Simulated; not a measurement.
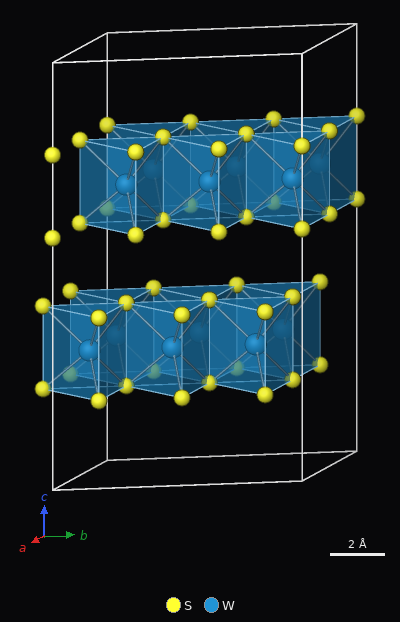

The starting structure (polyhedral view of the 2 × 3 repeat of the cell, with the vacuum cut short, seen slightly off an axis; polyhedra are completed across the faces of the cell).

## Geometry relaxation, with input and output: WS$_{2}$ (part 1 of 2)

- system: WS$_{2}$ (slab, 6 atoms in the cell)
- method: DFT LDA, scalar-relativistic, plane waves, PAW, no spin polarisation

The structure derives from an entry of the Crystallography Open Database.

**What the program printed**
```
Engine: dft, x86_64-unknown-linux-gnu
Pseudopotentials: kind: paw
Pseudopotential: S, paw, valence charge 6, recommended cutoff 420 eV (normal), S.paw
Pseudopotential: W, paw, valence charge 14, recommended cutoff 420 eV (normal), W.paw
Functional definition: SPW92
  exchange = slater_x
  correlation = pw_c
Crystal: 6 atoms, lattice volume = 383.273 Å³
Basis set: ecut = 420 eV, 7397 PW (Γ)
Bands: 32, of which v1, the nominal top of the filled ones, is band 26 counted from 1 (25 counted from 0)
Symmetry: 6 space group operations
Space group: P3m1 (ITA 156), of the structure as read, at distance tolerance 7.3e-5 Å
k-points: 19 of 144 (time reversal used)
Non-local potential: S, projectors of the file, l = 0: 2, l = 1: 2, l = 2: 2
Non-local potential: W, projectors of the file, l = 0: 3, l = 1: 2, l = 2: 2, l = 3: 1
PAW form: soft (Blöchl's): semilocal exchange-correlation on the pseudo side does not see the compensation charge
PAW frozen core: S, regenerated for the run's functional, and the local potential with it (the file was generated under x = pbe(κ = 0.804, μ = 0.2195149727645171), c = pbe(β = 0.06672455060314922))
PAW frozen core: W, regenerated for the run's functional, and the local potential with it (the file was generated under x = pbe(κ = 0.804, μ = 0.2195149727645171), c = pbe(β = 0.06672455060314922))
PAW one-centre angular grid: S, 110 points (default); XC on 64 Gauss nodes
PAW one-centre angular grid: W, 590 points (default); XC on 64 Gauss nodes
Initial density: superposition of atomic densities (neutral atoms: chi_scale 0, normalization atom), corrected by the library's trained network
Initial wavefunctions: pseudopotential atomic-orbital guess
Functional: x = slater, c = lda
SCF iter   1: F=—  HF=-23743.252152 eV  |F-HF|=—  |Δ(HF+E_count)|=         —  Δρ=5.53e-3  dr2=2.27e-1  ethr=1.77e-3  ⟨swp⟩=14.6  Hψ=4692  notcnv=0
preconditioner: auto → Resta (q_TF=auto, 1.956 Å⁻¹)  ε∞=2.9  [insulator: Δε(μ)=1.294 eV  Ē_g=8.264 eV  σ=0.020 eV  W_gap=1.00  n_scr=26 (ndim 8)  ℏωp=11.4 eV  f_vac=0.709  D(μ)=0.00/eV (n_scr^D=0)  ε∞_Penn≈2.9  vacuum switching on, ρ_ref=5.0e-3 e/Å³]
SCF iter   2: F=—  HF=-23743.239181 eV  |F-HF|=—  |Δ(HF+E_count)|=   1.30e-2  Δρ=3.35e-3  dr2=1.11e-1  ethr=4.36e-4  ⟨swp⟩=4.6  Hψ=1621  notcnv=0  defer=27
SCF iter   3: F=—  HF=-23743.223091 eV  |F-HF|=—  |Δ(HF+E_count)|=   1.61e-2  Δρ=1.57e-3  dr2=4.12e-3  ethr=2.14e-4  ⟨swp⟩=3.4  Hψ=1014  notcnv=0  defer=27
SCF iter   4: F=—  HF=-23743.225277 eV  |F-HF|=—  |Δ(HF+E_count)|=   2.19e-3  Δρ=6.32e-4  dr2=8.23e-3  ethr=7.92e-6  ⟨swp⟩=4.1  Hψ=1665  notcnv=0  defer=27
SCF iter   5: F=—  HF=-23743.224536 eV  |F-HF|=—  |Δ(HF+E_count)|=   7.40e-4  Δρ=1.83e-4  dr2=3.26e-4  ethr=7.92e-6  ⟨swp⟩=2.7  Hψ=957  notcnv=0  defer=27
SCF iter   6: F=—  HF=-23743.224519 eV  |F-HF|=—  |Δ(HF+E_count)|=   1.70e-5  Δρ=5.38e-5  dr2=1.72e-5  ethr=6.27e-7  ⟨swp⟩=3.3  Hψ=1289  notcnv=0  defer=27
SCF iter   7: F=—  HF=-23743.224294 eV  |F-HF|=—  |Δ(HF+E_count)|=   2.25e-4  Δρ=2.34e-5  dr2=1.74e-5  ethr=3.30e-8  ⟨swp⟩=3.2  Hψ=1338  notcnv=0  defer=27
SCF iter   8: F=—  HF=-23743.224293 eV  |F-HF|=—  |Δ(HF+E_count)|=   7.92e-7  Δρ=1.40e-5  dr2=6.42e-6  ethr=3.30e-8  ⟨swp⟩=2.8  Hψ=951  notcnv=0  defer=27
SCF iter   9: F=—  HF=-23743.224293 eV  |F-HF|=—  |Δ(HF+E_count)|=   3.74e-7  Δρ=6.78e-6  dr2=7.10e-7  ethr=1.23e-8  ⟨swp⟩=2.5  Hψ=781  notcnv=0  defer=27
SCF iter  10: F=—  HF=-23743.224293 eV  |F-HF|=—  |Δ(HF+E_count)|=   4.30e-8  Δρ=2.89e-6  dr2=1.25e-7  ethr=1.36e-9  ⟨swp⟩=3.2  Hψ=1244  notcnv=0  defer=27
SCF iter  11: F=-23743.224293 eV  HF=-23743.224293 eV  |F-HF|=2.36e-8  |Δ(HF+E_count)|=   1.11e-8  Δρ=1.41e-6  dr2=2.95e-8  ethr=1.92e-10  ⟨swp⟩=25.7  Hψ=7236  notcnv=0
SCF 1 converged in 11 iterations: F = -23743.224293 eV  dr2 = 2.95e-8
  greatest PAW one-centre occupation: 1.000 electrons in one spin orbital (limit 2), on the W atom at site 4 (counted from 0), in its partial waves of l = 0
relax step   1: F+E_penalty+E_count = -23743.22429300 eV  Δ(F+E_penalty+E_count) = +0.000e0 eV  max|allowed force component| = 5.473e-1 eV/Å  Δτ_max = 0.0000 Å  P = -5.734 N/m  Ω = 383.273 Å³  fix = [c, alpha, beta]  reactions: c -0.000 N/m  (11 SCF iters, dr2 threshold 1.00e-7 eV, accepted)
Crystal: 6 atoms, lattice volume = 372.579 Å³
Basis set: ecut = 420 eV, 7253 PW (Γ)
Initial density: handed on by an earlier stage of this run
Initial wavefunctions: those handed on with the density
iter 1 solved again at ethr=8.04e-5 eV; its pass at ethr=3.10e-3 eV (dr2=4.18e-2 eV) is discarded
SCF iter   1: F=—  HF=-23743.273364 eV  |F-HF|=—  |Δ(HF+E_count)|=         —  Δρ=1.84e-3  dr2=4.82e-2  ethr=8.04e-5  ⟨swp⟩=3.7  Hψ=5254  notcnv=0
preconditioner: auto → Resta (q_TF=auto, 1.965 Å⁻¹)  ε∞=2.8  [insulator: Δε(μ)=1.362 eV  Ē_g=8.557 eV  σ=0.020 eV  W_gap=1.00  n_scr=26 (ndim 8)  ℏωp=11.5 eV  f_vac=0.710  D(μ)=0.00/eV (n_scr^D=0)  ε∞_Penn≈2.8  vacuum switching on, ρ_ref=5.3e-3 e/Å³]
SCF iter   2: F=—  HF=-23743.267098 eV  |F-HF|=—  |Δ(HF+E_count)|=   6.27e-3  Δρ=1.30e-3  dr2=1.46e-2  ethr=8.04e-5  ⟨swp⟩=3.8  Hψ=1134  notcnv=0
SCF iter   3: F=—  HF=-23743.264594 eV  |F-HF|=—  |Δ(HF+E_count)|=   2.50e-3  Δρ=4.05e-4  dr2=8.31e-4  ethr=2.80e-5  ⟨swp⟩=3.7  Hψ=1310  notcnv=0  defer=3
SCF iter   4: F=—  HF=-23743.264446 eV  |F-HF|=—  |Δ(HF+E_count)|=   1.48e-4  Δρ=1.19e-4  dr2=2.30e-4  ethr=1.60e-6  ⟨swp⟩=3.3  Hψ=1305  notcnv=0
SCF iter   5: F=—  HF=-23743.264203 eV  |F-HF|=—  |Δ(HF+E_count)|=   2.43e-4  Δρ=7.47e-5  dr2=4.40e-5  ethr=4.42e-7  ⟨swp⟩=3.4  Hψ=1129  notcnv=0
SCF iter   6: F=—  HF=-23743.264200 eV  |F-HF|=—  |Δ(HF+E_count)|=   3.01e-6  Δρ=2.53e-5  dr2=3.09e-6  ethr=8.45e-8  ⟨swp⟩=3.6  Hψ=1194  notcnv=0
SCF iter   7: F=-23743.264200 eV  HF=-23743.264200 eV  |F-HF|=1.43e-7  |Δ(HF+E_count)|=   9.11e-9  Δρ=6.90e-6  dr2=2.61e-7  ethr=1.15e-9  ⟨swp⟩=23.5  Hψ=8214  notcnv=0
SCF 2 converged in 7 iterations: F = -23743.264200 eV  dr2 = 2.61e-7
relax step   2: F+E_penalty+E_count = -23743.26419981 eV  Δ(F+E_penalty+E_count) = -3.991e-2 eV  max|allowed force component| = 1.577e-1 eV/Å  Δτ_max = 0.0241 Å  P = +2.357 N/m  Ω = 372.579 Å³  energy of the carried Pulay correction = +4.693e-4 eV  fix = [c, alpha, beta]  reactions: c +0.000 N/m  (7 SCF iters, dr2 threshold 6.00e-7 eV, accepted)
Crystal: 6 atoms, lattice volume = 376.479 Å³
Basis set: ecut = 420 eV, 7301 PW (Γ)
iter 1 solved again at ethr=1.35e-5 eV; its pass at ethr=3.10e-3 eV (dr2=7.04e-3 eV) is discarded
SCF iter   1: F=—  HF=-23743.271153 eV  |F-HF|=—  |Δ(HF+E_count)|=         —  Δρ=1.01e-3  dr2=6.96e-3  ethr=1.35e-5  ⟨swp⟩=3.9  Hψ=5099  notcnv=0
preconditioner: auto → Resta (q_TF=auto, 1.962 Å⁻¹)  ε∞=2.8  [insulator: Δε(μ)=1.362 eV  Ē_g=8.518 eV  σ=0.020 eV  W_gap=1.00  n_scr=26 (ndim 8)  ℏωp=11.5 eV  f_vac=0.709  D(μ)=0.00/eV (n_scr^D=0)  ε∞_Penn≈2.8  vacuum switching on, ρ_ref=5.3e-3 e/Å³]
SCF iter   2: F=—  HF=-23743.270344 eV  |F-HF|=—  |Δ(HF+E_count)|=   8.09e-4  Δρ=5.53e-4  dr2=3.40e-3  ethr=1.34e-5  ⟨swp⟩=3.3  Hψ=997  notcnv=0  defer=4
SCF iter   3: F=—  HF=-23743.269952 eV  |F-HF|=—  |Δ(HF+E_count)|=   3.91e-4  Δρ=3.53e-4  dr2=4.91e-4  ethr=6.54e-6  ⟨swp⟩=3.1  Hψ=1011  notcnv=0  defer=4
SCF iter   4: F=—  HF=-23743.269708 eV  |F-HF|=—  |Δ(HF+E_count)|=   2.44e-4  Δρ=1.54e-4  dr2=3.15e-4  ethr=9.45e-7  ⟨swp⟩=3.2  Hψ=1226  notcnv=0
SCF iter   5: F=—  HF=-23743.269668 eV  |F-HF|=—  |Δ(HF+E_count)|=   4.07e-5  Δρ=5.22e-5  dr2=7.78e-6  ethr=6.05e-7  ⟨swp⟩=2.6  Hψ=918  notcnv=0
SCF iter   6: F=—  HF=-23743.269669 eV  |F-HF|=—  |Δ(HF+E_count)|=   1.31e-6  Δρ=1.60e-5  dr2=1.97e-6  ethr=1.50e-8  ⟨swp⟩=3.4  Hψ=1470  notcnv=0
SCF iter   7: F=-23743.269668 eV  HF=-23743.269669 eV  |F-HF|=2.42e-7  |Δ(HF+E_count)|=   2.61e-7  Δρ=3.36e-6  dr2=2.65e-7  ethr=1.15e-9  ⟨swp⟩=25.2  Hψ=8249  notcnv=0
SCF 3 converged in 7 iterations: F = -23743.269668 eV  dr2 = 2.65e-7
relax step   3: F+E_penalty+E_count = -23743.26966845 eV  Δ(F+E_penalty+E_count) = -5.469e-3 eV  max|allowed force component| = 2.922e-2 eV/Å  Δτ_max = 0.0154 Å  P = -0.232 N/m  Ω = 376.479 Å³  energy of the carried Pulay correction = +2.966e-4 eV  fix = [c, alpha, beta]  reactions: c -0.000 N/m  (7 SCF iters, dr2 threshold 6.00e-7 eV, accepted)
Crystal: 6 atoms, lattice volume = 375.926 Å³
Basis set: ecut = 420 eV, 7277 PW (Γ)
iter 1 solved again at ethr=1.65e-6 eV; its pass at ethr=3.10e-3 eV (dr2=8.58e-4 eV) is discarded
SCF iter   1: F=—  HF=-23743.270363 eV  |F-HF|=—  |Δ(HF+E_count)|=         —  Δρ=5.01e-4  dr2=8.50e-4  ethr=1.65e-6  ⟨swp⟩=5.6  Hψ=4845  notcnv=0
preconditioner: auto → Resta (q_TF=auto, 1.962 Å⁻¹)  ε∞=2.8  [insulator: Δε(μ)=1.353 eV  Ē_g=8.516 eV  σ=0.020 eV  W_gap=1.00  n_scr=26 (ndim 8)  ℏωp=11.5 eV  f_vac=0.709  D(μ)=0.00/eV (n_scr^D=0)  ε∞_Penn≈2.8  vacuum switching on, ρ_ref=5.3e-3 e/Å³]
SCF iter   2: F=—  HF=-23743.270282 eV  |F-HF|=—  |Δ(HF+E_count)|=   8.09e-5  Δρ=2.28e-4  dr2=6.83e-4  ethr=1.63e-6  ⟨swp⟩=2.1  Hψ=781  notcnv=0
SCF iter   3: F=—  HF=-23743.270230 eV  |F-HF|=—  |Δ(HF+E_count)|=   5.22e-5  Δρ=1.86e-4  dr2=1.67e-4  ethr=1.31e-6  ⟨swp⟩=2.7  Hψ=819  notcnv=0
SCF iter   4: F=—  HF=-23743.270212 eV  |F-HF|=—  |Δ(HF+E_count)|=   1.78e-5  Δρ=7.91e-5  dr2=3.38e-5  ethr=3.21e-7  ⟨swp⟩=2.6  Hψ=1004  notcnv=0
SCF iter   5: F=—  HF=-23743.269975 eV  |F-HF|=—  |Δ(HF+E_count)|=   2.37e-4  Δρ=2.20e-5  dr2=2.08e-6  ethr=6.51e-8  ⟨swp⟩=3.1  Hψ=1177  notcnv=0
SCF iter   6: F=—  HF=-23743.269975 eV  |F-HF|=—  |Δ(HF+E_count)|=   4.63e-8  Δρ=6.98e-6  dr2=3.22e-7  ethr=4.00e-9  ⟨swp⟩=3.5  Hψ=1440  notcnv=0
SCF iter   7: F=-23743.269975 eV  HF=-23743.269975 eV  |F-HF|=1.82e-8  |Δ(HF+E_count)|=   8.33e-8  Δρ=1.75e-6  dr2=2.49e-8  ethr=1.03e-10  ⟨swp⟩=20.7  Hψ=8113  notcnv=0
SCF 4 converged in 7 iterations: F = -23743.269975 eV  dr2 = 2.49e-8
relax step   4: F+E_penalty+E_count = -23743.26997513 eV  Δ(F+E_penalty+E_count) = -3.067e-4 eV  max|allowed force component| = 3.291e-3 eV/Å  Δτ_max = 0.0100 Å  P = -0.016 N/m  Ω = 375.926 Å³  energy of the carried Pulay correction = +3.209e-4 eV  fix = [c, alpha, beta]  reactions: c -0.000 N/m  (7 SCF iters, dr2 threshold 5.34e-8 eV, accepted)
Initial wavefunctions: pseudopotential atomic-orbital guess (no wavefunctions were taken with the density)
iter 1 solved again at ethr=1.47e-7 eV; its pass at ethr=3.10e-3 eV (dr2=7.64e-5 eV) is discarded
SCF iter   1: F=—  HF=-23743.269888 eV  |F-HF|=—  |Δ(HF+E_count)|=         —  Δρ=1.27e-5  dr2=9.84e-8  ethr=1.47e-7  ⟨swp⟩=6.8  Hψ=8110  notcnv=0
preconditioner: auto → Resta (q_TF=auto, 1.962 Å⁻¹)  ε∞=2.8  [insulator: Δε(μ)=1.352 eV  Ē_g=8.516 eV  σ=0.020 eV  W_gap=1.00  n_scr=26 (ndim 8)  ℏωp=11.5 eV  f_vac=0.709  D(μ)=0.00/eV (n_scr^D=0)  ε∞_Penn≈2.8  vacuum switching on, ρ_ref=5.3e-3 e/Å³]
SCF iter   2: F=—  HF=-23743.269660 eV  |F-HF|=—  |Δ(HF+E_count)|=   2.28e-4  Δρ=6.46e-6  dr2=3.48e-8  ethr=1.89e-10  ⟨swp⟩=5.4  Hψ=2125  notcnv=0
SCF iter   3: F=—  HF=-23743.269660 eV  |F-HF|=—  |Δ(HF+E_count)|=   7.20e-9  Δρ=2.48e-6  dr2=4.73e-8  ethr=6.69e-11  ⟨swp⟩=3.7  Hψ=1289  notcnv=0
SCF iter   4: F=—  HF=-23743.269660 eV  |F-HF|=—  |Δ(HF+E_count)|=   3.27e-9  Δρ=3.40e-7  dr2=1.42e-9  ethr=6.69e-11  ⟨swp⟩=2.5  Hψ=822  notcnv=0
SCF iter   5: F=—  HF=-23743.269660 eV  |F-HF|=—  |Δ(HF+E_count)|=  3.27e-11  Δρ=1.98e-7  dr2=1.99e-10  ethr=2.74e-12  ⟨swp⟩=3.9  Hψ=1511  notcnv=0
SCF iter   6: F=—  HF=-23743.269660 eV  |F-HF|=—  |Δ(HF+E_count)|=  4.37e-11  Δρ=8.42e-8  dr2=4.06e-11  ethr=1.00e-12  ⟨swp⟩=2.4  Hψ=890  notcnv=0
SCF iter   7: F=—  HF=-23743.269660 eV  |F-HF|=—  |Δ(HF+E_count)|=  1.09e-11  Δρ=4.89e-8  dr2=7.16e-11  ethr=1.00e-12  ⟨swp⟩=1.8  Hψ=713  notcnv=0
SCF iter   8: F=—  HF=-23743.269660 eV  |F-HF|=—  |Δ(HF+E_count)|=  5.46e-11  Δρ=2.00e-8  dr2=4.75e-12  ethr=1.00e-12  ⟨swp⟩=1.4  Hψ=727  notcnv=0
SCF iter   9: F=—  HF=-23743.269660 eV  |F-HF|=—  |Δ(HF+E_count)|=  1.09e-11  Δρ=1.30e-8  dr2=4.95e-12  ethr=1.00e-12  ⟨swp⟩=11.3  Hψ=4296  notcnv=0
SCF iter  10: F=-23743.269660 eV  HF=-23743.269660 eV  |F-HF|=4.00e-11  |Δ(HF+E_count)|=  1.67e-10  Δρ=4.68e-9  dr2=4.09e-13  ethr=1.00e-12  ⟨swp⟩=6.3  Hψ=3259  notcnv=0
SCF 5 converged in 10 iterations: F = -23743.269660 eV  dr2 = 4.09e-13
relax step   5: F+E_penalty+E_count = -23743.26966019 eV  Δ(F+E_penalty+E_count) = +3.149e-4 eV  max|allowed force component| = 3.333e-3 eV/Å  Δτ_max = 0.0000 Å  P = -0.018 N/m  Ω = 375.926 Å³  fix = [c, alpha, beta]  reactions: c -0.000 N/m  stress off target by 1.76e-2 N/m on what of the cell is left free  SCF on the basis re-selected at this cell (its energy is not comparable with the rows above)  (10 SCF iters)
```

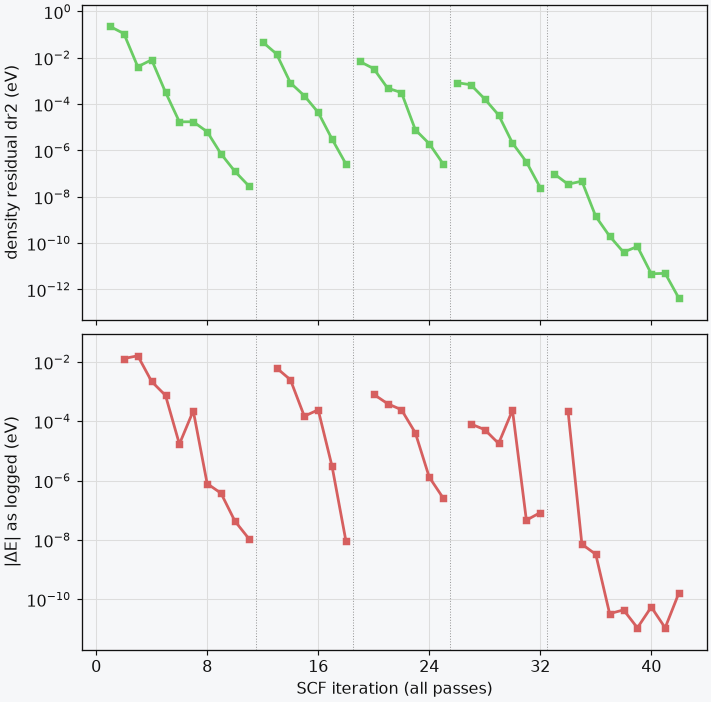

Convergence of the self-consistent field: density residual dr2 and size of the energy change against the SCF iteration. The dotted lines part the SCF passes of the relaxation: geometry steps, rejected trials and re-solves on a re-selected basis. The 5 passes take 7 to 11 iterations each, 42 in all.

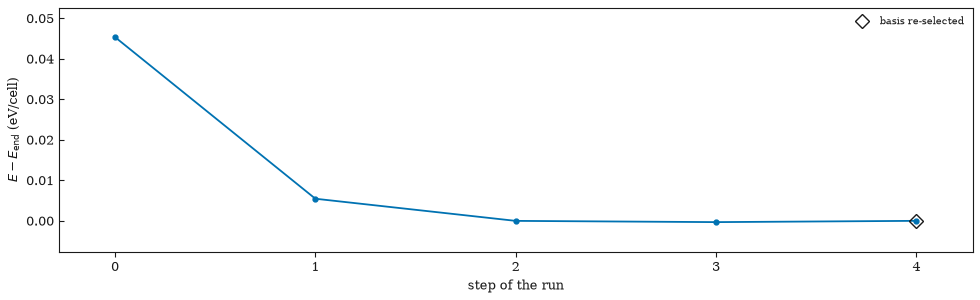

Progress of the relaxation, step by step (the first geometry is step 0 here and step 1 in the log).

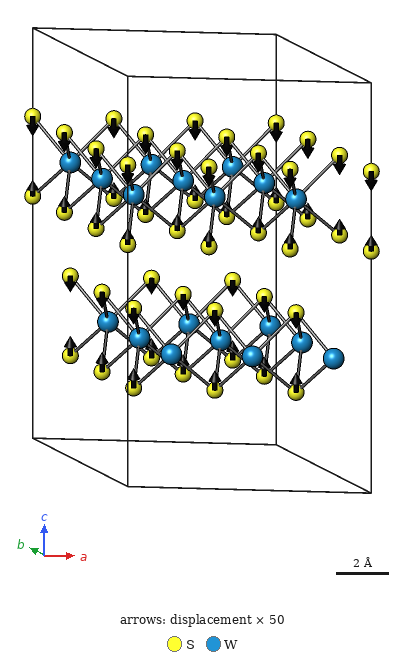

The starting structure with the displacements (without the part carried along by the change of the cell) as black arrows, magnified 50 times (ball-and-stick view of the 3 × 3 repeat of the cell, with the vacuum cut short, seen slightly off an axis). The largest moves relative to the cell, 0.016 Å, are those of S1 and S6. By element the largest moves are S 0.016 Å, W 0.001 Å. In the plane the drawn cell goes a 9.475 → 9.384 Å (−1.0 %), b 9.475 → 9.384 Å (−1.0 %). Among the contacts that change: S1–W2 2.410 → 2.386 Å. After 3 geometry steps the energy has fallen by 45.7 meV per cell of the calculation. Largest force component: 0.55 eV/Å at the start, 0.0033 eV/Å at the end. A last SCF at the same geometry on a re-selected plane-wave basis shifts the energy by +0.3 meV per cell of the calculation. (Atoms are counted from 1 in the order of the input.)

Time and hardware: the LDA cell relaxation behind this (6 atoms in its input) took 72 s of wall time on 2 threads of Intel Xeon Platinum 8259CL (Skylake/Cascade Lake), with a peak memory of 0.68 GiB. The command was `dft run input.yaml --threads 2 --pin off --max-ram 5120MiB --backend cpu --events-out ev --progress --plain --runs-dir out`. The host was shared, so the time is rough. The program was a development build.
